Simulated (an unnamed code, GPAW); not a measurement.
**ZnF2: muon and muonium states**

Wanted: stable muon positions in ZnF2, their energies and their couplings to electrons and nuclei. The muon is a hydrogen atom in the runs.

Main program and level: unnamed code; DFT, PBE, plane-wave PAW, PAW set soft_1, spin-polarised where the cell is neutral, scalar-relativistic.

### 1. Starting point

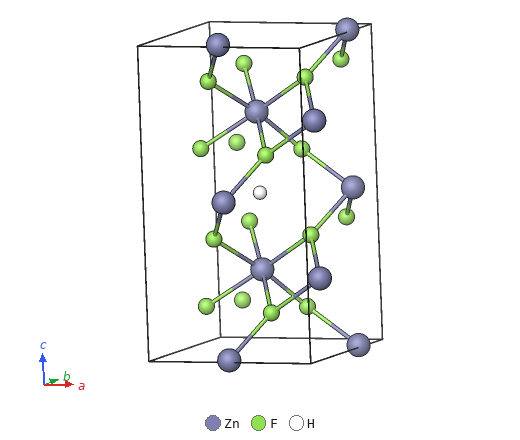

The cell as given, slightly off an axis (zinc blue, fluorine green, hydrogen white). Bonds to atoms that aren't drawn are left out. Some periodic images of atoms are drawn too.

The cell holds 25 atoms: 8 Zn, 16 F and 1 H. Cell: a = 5.143 Å, b = 5.656 Å, c = 9.363 Å, α = 90.0°, β = 90.0°, γ = 90.0°. It derives from ZnF2. Nearest the centre at fractional (0.271, 0.123, 0.746): H25 at 0.00 Å, F20 at 2.00 Å, F14 at 2.01 Å, F16 at 2.02 Å, F22 at 2.05 Å, F10 at 2.08 Å, F12 at 2.22 Å, Zn2 at 2.32 Å. The cell carries charge +1.

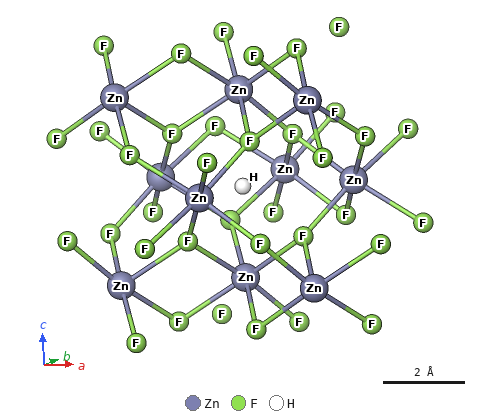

The atoms within 5 Å of the centre. Bonds to atoms that aren't drawn are left out.

### 2. Start at (0.271, 0.123, 0.746), cell charge +1

The muon is put into a void, 2.00 Å from the nearest atom. The cell has one electron fewer, as for a bare positive muon.

input.yaml

```yaml
crystal:
  lattice:
    - [0.0, 0.0, -5.14288616]
    - [0.0, 5.65624053, 0.0]
    - [9.36269414, 0.0, 0.0]
  atoms:
    - { symbol: Zn, position: [0.25, 0.16262799, 0.0] }
    - { symbol: Zn, position: [0.25, 0.16262799, 0.5] }
    - { symbol: Zn, position: [0.75, 0.33737201, 0.25] }
    - { symbol: Zn, position: [0.75, 0.33737201, 0.75] }
    - { symbol: Zn, position: [0.75, 0.83737201, 0.0] }
    - { symbol: Zn, position: [0.75, 0.83737201, 0.5] }
    - { symbol: Zn, position: [0.25, 0.66262799, 0.25] }
    - { symbol: Zn, position: [0.25, 0.66262799, 0.75] }
    - { symbol: F, position: [0.08058668, 0.38852962, 0.134259625] }
    - { symbol: F, position: [0.08058668, 0.38852962, 0.634259625] }
    - { symbol: F, position: [0.91941332, 0.11147038, 0.384259625] }
    - { symbol: F, position: [0.91941332, 0.11147038, 0.884259625] }
    - { symbol: F, position: [0.58058668, 0.11147038, 0.115740375] }
    - { symbol: F, position: [0.58058668, 0.11147038, 0.615740375] }
    - { symbol: F, position: [0.41941332, 0.38852962, 0.365740375] }
    - { symbol: F, position: [0.41941332, 0.38852962, 0.865740375] }
    - { symbol: F, position: [0.58058668, 0.61147038, 0.134259625] }
    - { symbol: F, position: [0.58058668, 0.61147038, 0.634259625] }
    - { symbol: F, position: [0.41941332, 0.88852962, 0.384259625] }
    - { symbol: F, position: [0.41941332, 0.88852962, 0.884259625] }
    - { symbol: F, position: [0.08058668, 0.88852962, 0.115740375] }
    - { symbol: F, position: [0.08058668, 0.88852962, 0.615740375] }
    - { symbol: F, position: [0.91941332, 0.61147038, 0.365740375] }
    - { symbol: F, position: [0.91941332, 0.61147038, 0.865740375] }
    - { symbol: H, position: [0.27056, 0.12295, 0.74608] }
total_charge: 1
kpoints:
  mp_grid: { grid: [2, 2, 1] }
scf:
  lower_state_search: "off"
  occupations: { method: fermi_dirac, width: 0.02 }
hamiltonian:
  xc: pbe
  pseudopotentials: { kind: paw, paw: { folder: soft_1 } }
output:
  forces: true
# [... lines on directions and stored grids left out ...]
relax:
  f_tol: 0.03
  max_steps: 35
```

Command:

```bash
$ dft run input.yaml --threads 4 --pin off --max-ram 8192MiB --backend cpu --events-out ev --progress --plain --runs-dir out
```

Numbers of over 12 decimals in the logs are rounded to 6 here.

The log of the run:

```text
Engine: dft, aarch64-unknown-linux-gnu
Pseudopotentials: kind: paw
Pseudopotential: Zn, paw, valence charge 12, recommended cutoff 420 eV (normal), soft_1/Zn.paw
Pseudopotential: F, paw, valence charge 7, recommended cutoff 420 eV (normal), soft_1/F.paw
Pseudopotential: H, paw, valence charge 1, recommended cutoff 420 eV (normal), soft_1/H.paw
Functional definition: PBE
  parameter kappa = 0.804
  parameter beta = 0.066725
  exchange = pbe_x(kappa = kappa, mu = beta*pi^2/3)
  correlation = pbe_c(beta = beta)
Crystal: 25 atoms, lattice volume = 272.355 Å³
Basis set: ecut = 420 eV, 5353 PW (Γ), exchange–correlation on 72×80×128 points (8 copies of the dense FFT grid, shifted against one another)
Bands: 129, of which v1, the nominal top of the filled ones, is band 104 counted from 1 (103 counted from 0)
Symmetry: 1 space group operations
Space group: P1 (ITA 1), of the structure as read, at distance tolerance 6.5e-5 Å
k-points: 4
Non-local potential: Zn, projectors of the file, l = 0: 2, l = 1: 2, l = 2: 3, l = 3: 1
Non-local potential: F, projectors of the file, l = 0: 2, l = 1: 2, l = 2: 1
Non-local potential: H, projectors of the file, l = 0: 2, l = 1: 1
PAW form: soft (Blöchl's): semilocal exchange-correlation on the pseudo side does not see the compensation charge
PAW one-centre angular grid: Zn, 590 points (default); XC on 64 Gauss nodes
PAW one-centre angular grid: F, 110 points (default); XC on 64 Gauss nodes
PAW one-centre angular grid: H, 110 points (default); XC on 64 Gauss nodes
Initial density: superposition of atomic densities (chi_scale 0.1, normalization cell), built separately for each of the 2 bonded fragments (scf.initial_density.interfragment_charge_transfer: auto; true builds it for the cell as a whole; a typed value also counts as a typed key of the start: scf.initial_density.chi_scale says what that changes, if anything)
Initial wavefunctions: pseudopotential atomic-orbital guess
Functional: x = pbe(κ = 0.804, μ = 0.219515), c = pbe(β = 0.066725)
SCF iter   1: F=—  HF=-39545.455577 eV  |F-HF|=—  |Δ(HF+E_count)|=         —  Δρ=2.12e-1  dr2=7.63e1  ethr=3.10e-3  ⟨swp⟩=5.8  Hψ=1973  notcnv=0  defer=22
preconditioner: auto → Resta (q_TF=auto, 2.608 Å⁻¹)  ε∞=4.3  [insulator: Δε(μ)=2.629 eV  Ē_g=17.911 eV  σ=0.020 eV  W_gap=1.00  n_scr=82 (ndim 8)  ℏωp=32.5 eV  f_vac=0.042  D(μ)=0.00/eV (n_scr^D=0)  ε∞_Penn≈4.3]
SCF iter   2: F=—  HF=-39518.585140 eV  |F-HF|=—  |Δ(HF+E_count)|=    2.69e1  Δρ=4.72e-2  dr2=5.97e0  ethr=3.10e-3  ⟨swp⟩=3.2  Hψ=1365  notcnv=0  defer=71
SCF iter   3: F=—  HF=-39515.289511 eV  |F-HF|=—  |Δ(HF+E_count)|=    3.30e0  Δρ=2.71e-2  dr2=2.30e0  ethr=2.87e-3  ⟨swp⟩=2.0  Hψ=973  notcnv=0  defer=71
[...]
relax step  11: F+E_penalty+E_count = -39518.43480150 eV  Δ(F+E_penalty+E_count) = -1.444e-5 eV  max|allowed force component| = 2.473e-2 eV/Å  Δτ_max = 0.0000 Å  (5 SCF iters, accepted)
NSCF: frozen V_eff on 4 k-points
[...]
SCF converged after 5 iterations
Free energy (F): -39518.434802 eV
Harris-Foulkes:  -39518.434801 eV  (|F-HF|=1.13e-8)
Internal energy: -39518.434802 eV  (E = F + TS)
E sigma→0 (E₀):  -39518.434802 eV
Fermi energy:    5.739990 eV
[...]
--- Forces (eV/Å), atoms counted from 1 ---
  atom   1  Zn     0.01395576     0.01127920    -0.00155358
  atom   2  Zn    -0.00873973     0.00253173     0.00029361
  atom   3  Zn     0.00566875     0.00219660     0.00187162
  atom   4  Zn     0.00896385     0.01262116    -0.01689687
  atom   5  Zn     0.00753426    -0.00440509    -0.00806608
  atom   6  Zn    -0.00909323    -0.01193302    -0.00028526
  atom   7  Zn     0.00536897    -0.00409604    -0.00618793
  atom   8  Zn    -0.01756410    -0.01463850     0.02007710
[...]
atom  22  F      0.00278702    -0.00346083    -0.00056179
  atom  23  F      0.00405794     0.00236000     0.00512273
  atom  24  F      0.01013247    -0.00064102     0.00289174
  atom  25  H      0.00234440    -0.00303234     0.00058203
  max |Σ_I F_I| component: 2.20e-5 eV/Å
--- Band table (eV) ---
  k-point 0: bands = [... 100 lower, 3.7207, 3.8399, 3.8593, 3.9606, 7.5164, 10.0867, 10.1486, 12.1297, ... 21 higher]
  k-point 1: bands = [... 100 lower, 3.6069, 3.6782, 3.8158, 3.9019, 9.5044, 9.5441, 10.8463, 11.0450, ... 21 higher]
  k-point 2: bands = [... 100 lower, 3.7739, 3.8129, 3.8786, 3.9099, 9.8041, 9.8705, 11.2303, 11.2332, ... 21 higher]
  k-point 3: bands = [... 100 lower, 3.6599, 3.7419, 3.7766, 3.7807, 10.9602, 11.0558, 11.1657, 11.2288, ... 21 higher]
--- Relaxed structure (11 steps of the walk, 11 accepted, 0 SCFs on fresh bases) ---
  F+E_penalty+E_count = -39518.43480150 eV   max|allowed force component| = 2.473e-2 eV/Å
  atoms:
    - { symbol: Zn, position: [0.238308, 0.185948, 0.00537874] }
    - { symbol: Zn, position: [0.222674, 0.165339, 0.489167] }
    - { symbol: Zn, position: [0.736527, 0.339864, 0.247555] }
    - { symbol: Zn, position: [0.751017, 0.360737, 0.761280] }
    - { symbol: Zn, position: [0.758133, 0.844591, 0.010364] }
    - { symbol: Zn, position: [0.743299, 0.823445, 0.493928] }
    - { symbol: Zn, position: [0.244880, 0.669705, 0.251940] }
    - { symbol: Zn, position: [0.231049, 0.649777, 0.738632] }
    - { symbol: F, position: [0.063194, 0.407076, 0.133333] }
    - { symbol: F, position: [0.061792, 0.382314, 0.630363] }
    - { symbol: F, position: [0.891942, 0.104671, 0.382126] }
    - { symbol: F, position: [0.917798, 0.118171, 0.884981] }
    - { symbol: F, position: [0.570156, 0.112779, 0.110370] }
    - { symbol: F, position: [0.553309, 0.098416, 0.646250] }
    - { symbol: F, position: [0.414060, 0.393123, 0.369555] }
    - { symbol: F, position: [0.411261, 0.403650, 0.868165] }
[...]
- { symbol: F, position: [0.089790, 0.904146, 0.116955] }
    - { symbol: F, position: [0.063336, 0.892036, 0.614782] }
    - { symbol: F, position: [0.918925, 0.601685, 0.366616] }
    - { symbol: F, position: [0.920451, 0.627806, 0.869549] }
    - { symbol: H, position: [0.490793, 0.00559293, 0.749538] }
```

Wall time 29 s (4 threads of Arm Neoverse V1, shared host); peak memory 0.97 GiB; 1.8 min of CPU time.

The steps of the relaxation:

```csv
step,energy less that of the first step (eV),largest force component (eV/Å)
1,0.0000,1.8701
2,-0.7547,1.3018
3,-1.4402,1.7354
4,-2.0792,1.9758
5,-2.6240,0.7278
6,-2.8919,3.7442
7,-3.2190,1.3390
8,-3.4024,0.6287
9,-3.5137,0.3617
10,-3.5232,0.0252
11,-3.5232,0.0247
```

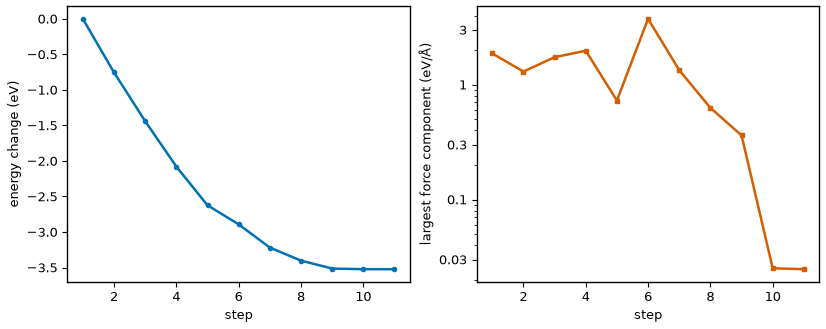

Energy and largest force along the relaxation.

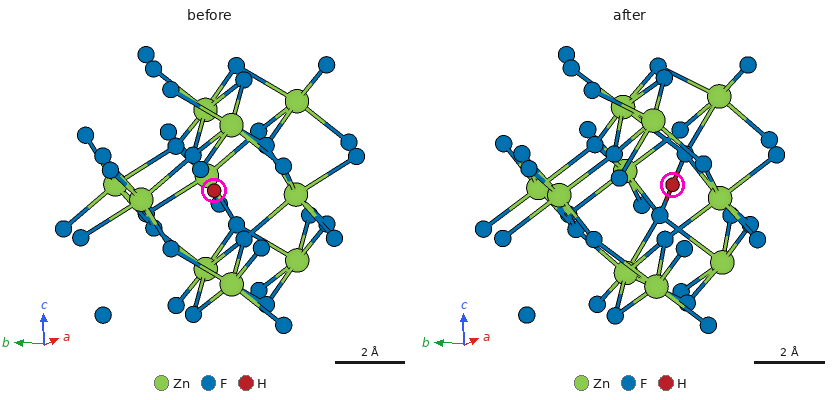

Before and after: the atoms that start within 5 Å of the centre. H25, which moves most, is ringed if it is among them. Bonds to atoms that aren't drawn are left out.

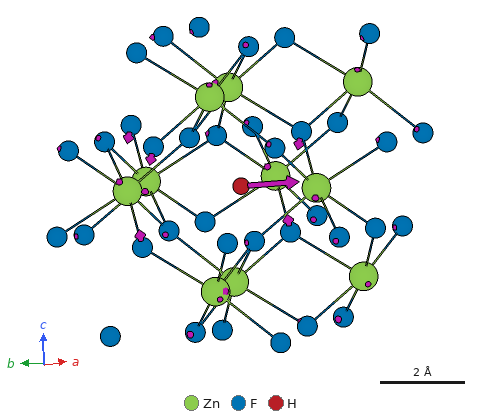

Displacements in the relaxation near the centre, scaled; the longest in the cell stands for 1.31 Å. Bonds to atoms that aren't drawn are left out.

The atoms that moved most (Å):

```csv
atom,dx,dy,dz,length
H25,0.032,-0.664,-1.133,1.313
F14,0.286,-0.074,0.140,0.327
F20,-0.288,0.134,-0.044,0.321
Zn2,-0.101,0.015,0.141,0.174
Zn4,0.106,0.132,-0.005,0.169
Zn8,-0.106,-0.073,0.097,0.162
Zn1,0.050,0.132,0.060,0.153
F11,-0.020,-0.038,0.141,0.148
```

The relaxed structure:

```xyz
25
Lattice="0.0000 0.0000 -5.1429 0.0000 5.6562 0.0000 9.3627 0.0000 0.0000" Properties=species:S:1:pos:R:3 pbc="T T T"
Zn    0.0504    1.0518   -1.2256
Zn    4.5799    0.9352   -1.1452
Zn    2.3178    1.9224   -3.7879
Zn    7.1276    2.0404   -3.8624
Zn    0.0970    4.7772   -3.8990
Zn    4.6245    4.6576   -3.8227
Zn    2.3588    3.7880   -1.2594
Zn    6.9156    3.6753   -1.1883
F     1.2484    2.3025   -0.3250
F     5.9019    2.1625   -0.3178
F     3.5777    0.5920   -4.5872
F     8.2858    0.6684   -4.7201
F     1.0334    0.6379   -2.9322
F     6.0506    0.5567   -2.8456
F     3.4600    2.2236   -2.1295
F     8.1284    2.2831   -2.1151
F     1.2210    3.4869   -2.9203
F     5.9157    3.4320   -2.9362
F     3.6468    5.0717   -2.1143
F     7.9910    5.1595   -2.2011
F     1.0950    5.1141   -0.4618
F     5.7560    5.0456   -0.3257
F     3.4325    3.4033   -4.7259
F     8.1413    3.5510   -4.7338
H     7.0177    0.0316   -2.5241
```

Nearest to the muon at the end: F 1.15 Å, F 1.15 Å, Zn 2.42 Å, Zn 2.42 Å, F 2.54 Å, F 2.54 Å. The second moment of the nuclear dipoles gives a zero-field width Δ of 1.507 μs⁻¹; so close to fluorine the signal oscillates rather than decays.

With ¹⁹F at 1.15 Å and ¹⁹F at 1.15 Å as the nearest spin-1/2 nuclei, the zero-field signal is simulated from their dipoles alone.

Zero field, powder, muon with the nuclei of the cluster table alone, static positions. Table of muon polarisation, P(t) by time:

```csv
time (μs),"muon polarisation, P(t)"
0,1.000
1,0.153
2,0.703
3,0.368
4,0.311
5,0.791
6,0.231
7,0.859
8,0.251
9,0.538
10,0.426
11,0.438
12,0.649
13,0.471
14,0.570
15,0.358
```

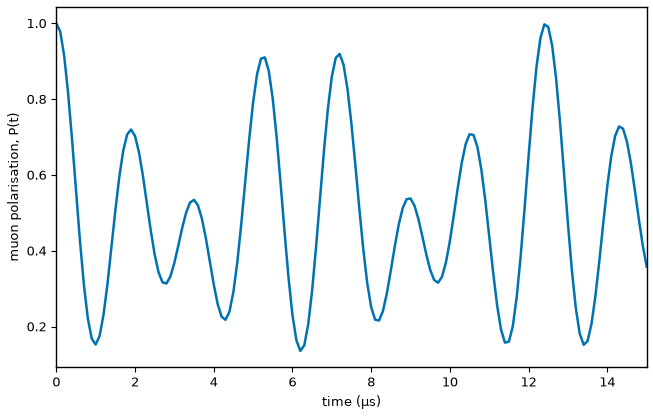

Muon polarisation, P(t) against time.

The relaxation ends 141 meV an atom lower, with a largest force component of 0.025 eV/Å.

(Part 1 of 3 ends here.)

[Logs are printed without paths, hosts, clocks, repeated set-up lines and the standing remarks that a program may print on its own settings, such as how far it seeks lower states.]

[Hosts, paths, dates, database ids (printed as entryN), source tags and the programs' standing remarks are cut or masked in the printed files.]
